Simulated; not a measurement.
## InOF (Fddd): relaxation for a chemical potential

A reference phase for chemical potentials: InOF (Fddd).

Calculated with an electronic-structure code; plane-wave PAW DFT, r2SCAN; relaxation of a reference phase for chemical potentials; PAW set soft_1.

## Step 1: The starting structure

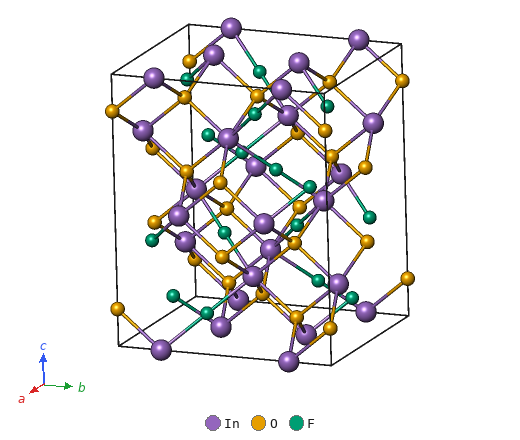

Start, viewed slightly off an axis; indium purple, oxygen orange, fluorine teal. This picture shows the conventional cell, with its axes. Some periodic images of atoms are drawn too.

## Step 2: Reference phase

Lattice and positions are set free, within the symmetry that the program keeps.

Input file r2scan/input.yaml:

```yaml
crystal:
  lattice:
    - [0.0, 4.2036372, 5.1193264]
    - [3.5325838, 0.0, 5.1193264]
    - [3.5325838, 4.2036372, 0.0]
  atoms:
    - { symbol: In, position: [0.799787, 0.200213, 0.799787] }
    - { symbol: In, position: [0.200213, 0.799787, 0.200213] }
    - { symbol: In, position: [0.450213, 0.049787, 0.450213] }
    - { symbol: In, position: [0.049787, 0.450213, 0.049787] }
    - { symbol: O, position: [0.1365635, 0.1365635, 0.8634365] }
    - { symbol: O, position: [0.3865635, 0.3865635, 0.1134365] }
    - { symbol: O, position: [0.1134365, 0.1134365, 0.3865635] }
    - { symbol: O, position: [0.8634365, 0.8634365, 0.1365635] }
    - { symbol: F, position: [0.625, 0.625, 0.625] }
    - { symbol: F, position: [0.625, 0.625, 0.125] }
    - { symbol: F, position: [0.625, 0.125, 0.625] }
    - { symbol: F, position: [0.125, 0.625, 0.625] }
basis:
  ecutwfc: 500
  xc_grid: 2
hamiltonian:
  xc: r2scan
  pseudopotentials: { kind: paw, paw: { folder: soft_1 } }
kpoints:
  mp_grid: { grid: [6, 6, 6] }
scf:
  occupations: { method: fermi_dirac, width: 0.01 }
  max_iter: 150
output:
  forces: true
  stress: true
relax:
  f_tol: 0.01
  max_steps: 60
  cell: {}
checkpoint:
  write: "../r2scan.run"
  compress: false
  write_wavefunctions: false
  write_every: 100000
```

The run is started by

```sh
$ dft run input.yaml --threads 4 --pin off --max-ram 6594MiB --backend cpu --events-out ev --progress --plain --runs-dir out
```

Numbers of over 12 decimals in the logs are rounded to 6 here.

The program printed:

```text
[... repeated set-up lines and file paths are left out, and long positions are rounded to six places ...]
Engine: dft, aarch64-unknown-linux-gnu
Pseudopotentials: kind: paw
Pseudopotential: In, paw, valence charge 13, recommended cutoff 500 eV (meta_gga), soft_1/In.paw
Pseudopotential: O, paw, valence charge 6, recommended cutoff 500 eV (meta_gga), soft_1/O.paw
Pseudopotential: F, paw, valence charge 7, recommended cutoff 500 eV (meta_gga), soft_1/F.paw
Functional definition: r2SCAN
  parameter k0 = 0.174
  parameter k1 = 0.065
  parameter a1 = 4.9479
  exchange = r2scan_x(k0 = k0, k1 = k1, a1 = a1)
  correlation = r2scan_c
Crystal: 12 atoms, lattice volume = 152.041 Å³
Basis set: ecut = 500 eV, 3845 PW (Γ), exchange–correlation on 100×96×90 points (8 copies of the dense FFT grid, shifted against one another)
Bands: 64, of which v1, the nominal top of the filled ones, is band 52 counted from 1 (51 counted from 0)
Symmetry: 8 space group operations
Space group: Fddd (ITA 70), of the structure as read, at distance tolerance 5.3e-5 Å
k-points: 46 of 216
Non-local potential: In, projectors of the file, l = 0: 2, l = 1: 2, l = 2: 2, l = 3: 1
Non-local potential: O, projectors of the file, l = 0: 2, l = 1: 2, l = 2: 1
Non-local potential: F, projectors of the file, l = 0: 2, l = 1: 2, l = 2: 1
PAW form: soft (Blöchl's): semilocal exchange-correlation on the pseudo side does not see the compensation charge
PAW frozen core: In, regenerated for the run's functional (the file was generated under x = pbe(κ = 0.804, μ = 0.219515), c = pbe(β = 0.066725))
PAW frozen core: O, regenerated for the run's functional (the file was generated under x = pbe(κ = 0.804, μ = 0.219515), c = pbe(β = 0.066725))
PAW frozen core: F, regenerated for the run's functional (the file was generated under x = pbe(κ = 0.804, μ = 0.219515), c = pbe(β = 0.066725))
PAW one-centre angular grid: In, 590 points (default); XC on 160 Gauss nodes
PAW one-centre angular grid: O, 302 points (default); XC on 160 Gauss nodes
PAW one-centre angular grid: F, 302 points (default); XC on 160 Gauss nodes
Initial density: superposition of atomic densities (chi_scale 0.1, normalization cell, long waves kept (reshape's long-wave potential 0.21 eV rms))
Initial wavefunctions: pseudopotential atomic-orbital guess
Functional: x = r2scan, c = r2scan; τ floored in thin density (d = 2e-4 eV/Å³)
SCF iter   1: F=—  HF=-27978.695340 eV  |F-HF|=—  |Δ(HF+E_count)|=         —  Δρ=1.74e-1  dr2=4.78e1  dr2_τ=1.49e0  ethr=3.10e-3  ⟨swp⟩=6.0  Hψ=11336  notcnv=0  defer=6
preconditioner: auto → Resta (q_TF=auto, 2.561 Å⁻¹)  ε∞=3.8  [insulator: Δε(μ)=0.032 eV  Ē_g=18.366 eV  σ=0.010 eV  W_gap=0.63  n_scr=44 (ndim 8)  ℏωp=30.7 eV  f_vac=0.013  D(μ)=0.99/eV (n_scr^D=0)  ε∞_Penn≈3.8]
SCF iter   2: F=—  HF=-27967.962845 eV  |F-HF|=—  |Δ(HF+E_count)|=    1.07e1  Δρ=7.19e-2  dr2=4.97e0  dr2_τ=9.07e-1  ethr=3.10e-3  ⟨swp⟩=4.0  Hψ=6977  notcnv=0  defer=345
SCF iter   3: F=—  HF=-27966.942873 eV  |F-HF|=—  |Δ(HF+E_count)|=    1.02e0  Δρ=2.78e-2  dr2=1.44e0  dr2_τ=4.50e-2  ethr=3.10e-3  ⟨swp⟩=2.0  Hψ=5805  notcnv=0  defer=175
automatic band count: iteration 3 solves 60 bands in place of 64: the levels show a gap, and the empty bands left out lie too high to hold charge; the band table lists the bands solved (type scf.n_extra_bands for more)
SCF iter   4: F=—  HF=-27966.562833 eV  |F-HF|=—  |Δ(HF+E_count)|=   3.80e-1  Δρ=8.08e-3  dr2=2.00e-1  dr2_τ=2.49e-3  ethr=1.38e-3  ⟨swp⟩=3.6  Hψ=5836  notcnv=0  defer=175
SCF iter   5: F=—  HF=-27966.498549 eV  |F-HF|=—  |Δ(HF+E_count)|=   6.43e-2  Δρ=1.74e-3  dr2=1.28e-2  dr2_τ=1.70e-4  ethr=1.92e-4  ⟨swp⟩=3.0  Hψ=4844  notcnv=0  defer=175
SCF iter   6: F=—  HF=-27966.496254 eV  |F-HF|=—  |Δ(HF+E_count)|=   2.29e-3  Δρ=8.81e-4  dr2=1.07e-3  dr2_τ=9.85e-5  ethr=1.23e-5  ⟨swp⟩=3.3  Hψ=4733  notcnv=0  defer=173
SCF iter   7: F=—  HF=-27966.496168 eV  |F-HF|=—  |Δ(HF+E_count)|=   8.59e-5  Δρ=4.41e-4  dr2=2.01e-4  dr2_τ=2.07e-5  ethr=1.03e-6  ⟨swp⟩=2.0  Hψ=5032  notcnv=0  defer=173
SCF iter   8: F=—  HF=-27966.496137 eV  |F-HF|=—  |Δ(HF+E_count)|=   3.15e-5  Δρ=7.67e-5  dr2=9.60e-6  dr2_τ=6.13e-7  ethr=1.93e-7  ⟨swp⟩=2.0  Hψ=4979  notcnv=0  defer=173
SCF iter   9: F=—  HF=-27966.496175 eV  |F-HF|=—  |Δ(HF+E_count)|=   3.84e-5  Δρ=1.55e-5  dr2=3.85e-7  dr2_τ=2.85e-8  ethr=9.23e-9  ⟨swp⟩=2.6  Hψ=4364  notcnv=0  defer=173
SCF iter  10: F=-27966.496175 eV  HF=-27966.496175 eV  |F-HF|=4.35e-9  |Δ(HF+E_count)|=   2.04e-7  Δρ=2.33e-6  dr2=9.90e-9  dr2_τ=4.46e-10  ethr=9.62e-11  ⟨swp⟩=4.0  Hψ=8933  notcnv=0
SCF 1 converged in 10 iterations: F = -27966.496175 eV  dr2 = 9.90e-9
  greatest PAW one-centre occupation: 0.990 electrons in one spin orbital (limit 2), on the In atom at site 2 (counted from 0), in its partial waves of l = 2
relax step   1: F+E_penalty+E_count = -27966.49617544 eV  Δ(F+E_penalty+E_count) = +0.000e0 eV  max|allowed force component| = 2.958e-2 eV/Å  Δτ_max = 0.0000 Å  P = -0.549 GPa  Ω = 152.041 Å³  (10 SCF iters, dr2 threshold 1.00e-7 eV, accepted)
[... the SCF cycles and remarks between the steps are left out from here to the last step ...]
relax step   2: F+E_penalty+E_count = -27966.49746989 eV  Δ(F+E_penalty+E_count) = -1.294e-3 eV  max|allowed force component| = 7.232e-3 eV/Å  Δτ_max = 0.0009 Å  P = +0.021 GPa  Ω = 151.508 Å³  energy of the carried Pulay correction = +3.570e-4 eV  (5 SCF iters, dr2 threshold 8.58e-7 eV, accepted)
Initial wavefunctions: pseudopotential atomic-orbital guess (no wavefunctions were taken with the density)
iter 1 solved again at ethr=1.04e-8 eV; its pass at ethr=3.10e-3 eV (dr2=1.08e-5 eV) is discarded
SCF iter   1: F=—  HF=-27966.497072 eV  |F-HF|=—  |Δ(HF+E_count)|=         —  Δρ=2.07e-5  dr2=4.57e-7  dr2_τ=1.28e-7  ethr=1.04e-8  ⟨swp⟩=3.9  Hψ=21137  notcnv=0
SCF iter   2: F=—  HF=-27966.497102 eV  |F-HF|=—  |Δ(HF+E_count)|=   3.07e-5  Δρ=1.21e-5  dr2=1.84e-7  dr2_τ=1.99e-8  ethr=4.39e-10  ⟨swp⟩=1.5  Hψ=3577  notcnv=0
SCF iter   3: F=—  HF=-27966.497103 eV  |F-HF|=—  |Δ(HF+E_count)|=   8.19e-8  Δρ=4.87e-6  dr2=3.54e-8  dr2_τ=3.87e-9  ethr=1.77e-10  ⟨swp⟩=2.8  Hψ=5316  notcnv=0
SCF iter   4: F=—  HF=-27966.497103 eV  |F-HF|=—  |Δ(HF+E_count)|=  8.22e-10  Δρ=1.38e-6  dr2=2.72e-9  dr2_τ=2.98e-10  ethr=3.40e-11  ⟨swp⟩=2.0  Hψ=5150  notcnv=0
SCF iter   5: F=—  HF=-27966.497103 eV  |F-HF|=—  |Δ(HF+E_count)|=  3.38e-10  Δρ=6.08e-7  dr2=3.23e-10  dr2_τ=3.27e-11  ethr=2.62e-12  ⟨swp⟩=2.0  Hψ=3798  notcnv=0
SCF iter   6: F=-27966.497103 eV  HF=-27966.497103 eV  |F-HF|=2.18e-11  |Δ(HF+E_count)|=  4.37e-11  Δρ=1.21e-7  dr2=1.44e-11  dr2_τ=1.70e-12  ethr=1.00e-12  ⟨swp⟩=4.0  Hψ=9049  notcnv=0
SCF 3 converged in 6 iterations: F = -27966.497103 eV  dr2 = 1.44e-11
relax step   3: F+E_penalty+E_count = -27966.49710255 eV  Δ(F+E_penalty+E_count) = +3.673e-4 eV  max|allowed force component| = 7.256e-3 eV/Å  Δτ_max = 0.0000 Å  P = +0.023 GPa  Ω = 151.508 Å³  stress off target by 4.45e-2 GPa  SCF on the basis re-selected at this cell (its energy is not comparable with the rows above)  (6 SCF iters)
basis re-selected at this cell: Δ(F+E_penalty+E_count) = +3.673e-4 eV, ΔP = +0.002 GPa vs the last step (what re-selecting the basis moved, of the pressure what is left beyond the Pulay correction that the steps carried, after the strain that the cell walked [...]
SCF converged after 6 iterations
Free energy (F): -27966.497103 eV
Harris-Foulkes:  -27966.497103 eV  (|F-HF|=2.18e-11)
Internal energy: -27966.497103 eV  (E = F + TS)
E sigma→0 (E₀):  -27966.497103 eV
Fermi energy:    8.118166 eV
--- Per-component energies (eV) ---
  E_band       = -224.818886
  E_kinetic    = 2358.221923
  E_local      = -7378.829146  (includes V_loc(G=0)·N_el)
  E_nonlocal   = 1877.270722
  E_hartree    = 2862.632543
  E_xc         = -1106.639307
  E_vxc        = -1221.486173  (∫ρ·V_xc dr)
  E_paw        = -18456.072445  (= ΣΔE_a)
  E_vpaw       = -1667.794313  (= ΣTr[D̂ρ^β])
  E_aug_tail   = 0.001903  (compensation charges beyond the density's cutoff)
  E_vtau       = 82.530992  (kinetic-family band-sum trace: ∫τ·v_τ [+ j·A + Jᵃ·Aᵃ] dr)
  E_ewald      = -8126.692163
  E_core_change = 3.608867  (= ΣΔE_core)
  E_smearing   = -0.000000  (= −TS)
  E_closure    = 0.000000  (closes the sum)
  Σ components = -27966.497103   (vs F -27966.497103, Δ=0.00e0)
--- Forces (eV/Å), atoms counted from 1 ---
  atom   1  In     0.00000000    -0.00664752     0.00000000
  atom   2  In     0.00000000     0.00664752     0.00000000
  atom   3  In    -0.00000000     0.00664752    -0.00000000
  atom   4  In    -0.00000000    -0.00664752    -0.00000000
  atom   5  O      0.00000000    -0.00000000     0.00725555
  atom   6  O     -0.00000000    -0.00000000     0.00725555
  atom   7  O     -0.00000000     0.00000000    -0.00725555
  atom   8  O      0.00000000     0.00000000    -0.00725555
  atom   9  F      0.00000000    -0.00000000     0.00000000
  atom  10  F      0.00000000    -0.00000000     0.00000000
  atom  11  F      0.00000000    -0.00000000    -0.00000000
  atom  12  F      0.00000000    -0.00000000     0.00000000
  max |Σ_I F_I| component: 3.47e-18 eV/Å
--- Stress (GPa, compression-positive) ---
        0.044486       0.000000      -0.000000
        0.000000      -0.009734       0.000000
       -0.000000       0.000000       0.033731
  P = ⅓ Tr σ = 0.0228 GPa (0.228 kbar)
--- Relaxed structure (2 steps of the walk, 2 accepted, 1 SCFs on fresh bases) ---
  F+E_penalty+E_count = -27966.49710255 eV   max|allowed force component| = 7.256e-3 eV/Å   (the final SCF, on the basis selected at the relaxed cell)
  cell:  # Å, volume = 151.5081 Å³
    - [0.0, 4.199478, 5.112588]
    - [3.528334, 0.0, 5.112588]
    - [3.528334, 4.199478, 0.0]
  atoms:
    - { symbol: In, position: [0.799676, 0.200324, 0.799676] }
    - { symbol: In, position: [0.200324, 0.799676, 0.200324] }
    - { symbol: In, position: [0.450324, 0.049676, 0.450324] }
    - { symbol: In, position: [0.049676, 0.450324, 0.049676] }
    - { symbol: O, position: [0.136476, 0.136476, 0.863524] }
    - { symbol: O, position: [0.386476, 0.386476, 0.113524] }
    - { symbol: O, position: [0.113524, 0.113524, 0.386476] }
    - { symbol: O, position: [0.863524, 0.863524, 0.136476] }
    - { symbol: F, position: [0.625, 0.625000, 0.625000] }
    - { symbol: F, position: [0.625000, 0.625, 0.125000] }
    - { symbol: F, position: [0.625, 0.125, 0.625] }
    - { symbol: F, position: [0.125000, 0.625, 0.625000] }
```

Elapsed: 33 s, on 4 threads of Arm Neoverse V2, shared host; peak memory 0.93 GiB.

The steps of the relaxation:

```csv
step,energy less that of the first step (eV),largest force component (eV/Å),pressure (GPa),volume (Å³)
1,0.0000,0.0296,-0.55,152.04
2,-0.0013,0.0072,0.02,151.51
3*,-0.0009,0.0073,0.02,151.51
```

Relaxation steps marked * repeat the geometry before them on a plane-wave basis chosen anew for their cell, so energy and pressure can jump there.

Forces are held to the 8 operations that the run works with; a distortion that breaks them can't arise in this run.

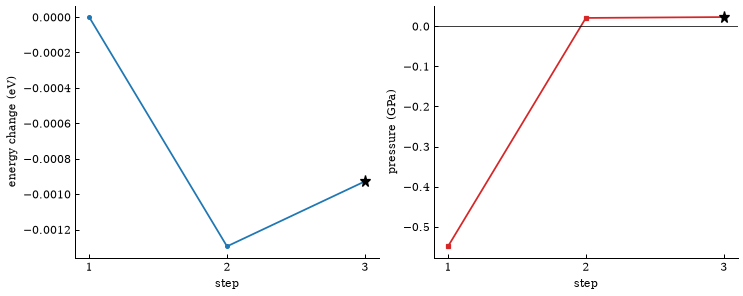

Energy and pressure along the relaxation. Stars mark steps on a basis chosen anew.

```csv
"conventional cell, symmetrised",before,after,change
a (Å),7.065,7.057,-0.1 %
b (Å),8.407,8.399,-0.1 %
c (Å),10.239,10.225,-0.1 %
volume (Å³/atom),12.67,12.63,-0.4 %
```

The relaxed structure:

```xyz
12
Lattice="0.0000 4.1995 5.1126 3.5283 0.0000 5.1126 3.5283 4.1995 0.0000" Properties=species:S:1:pos:R:3 pbc="T T T"
In    3.5283    6.7164    5.1126
In    3.5283    1.6825    5.1126
In    1.7642    3.7823    2.5563
In    1.7642    0.4172    2.5563
O     3.5283    4.1995    1.3955
O     1.7642    2.0997    3.9518
O     1.7642    2.0997    1.1608
O     3.5283    4.1995    8.8297
F     4.4104    5.2493    6.3907
F     2.6463    3.1496    6.3907
F     2.6463    5.2493    3.8344
F     4.4104    3.1496    3.8344
```

Numbers from this step:

| Quantity | Value |
| --- | --- |
| energy per atom on the program's zero | -2330.5414 eV |

## Step 3: Outcome

| Property | Result |
| --- | --- |
| formation energy from In (body-centred tetragonal), O (O2 molecule) and F (F2 molecule) | -2.297 eV/atom |
| volume per atom, start and end | 12.67 and 12.63 Å³ |
| cell vectors at the end, lengths | 6.616, 6.212, 5.485 Å |

In words: The cell shrank by 0.4 % in volume. The energy per atom is on the program's own zero and has a meaning only in differences between runs alike.

[Logs are printed without paths, hosts, clocks, repeated set-up lines and the standing remarks that a program may print on its own settings, such as how far it seeks lower states.]

[Elemental Th, Pa, Ac and Ra were run at their measured lattice, without relaxation.]

[Hosts, paths, dates, database ids (printed as entryN), source tags and the programs' standing remarks are cut or masked in the printed files.]
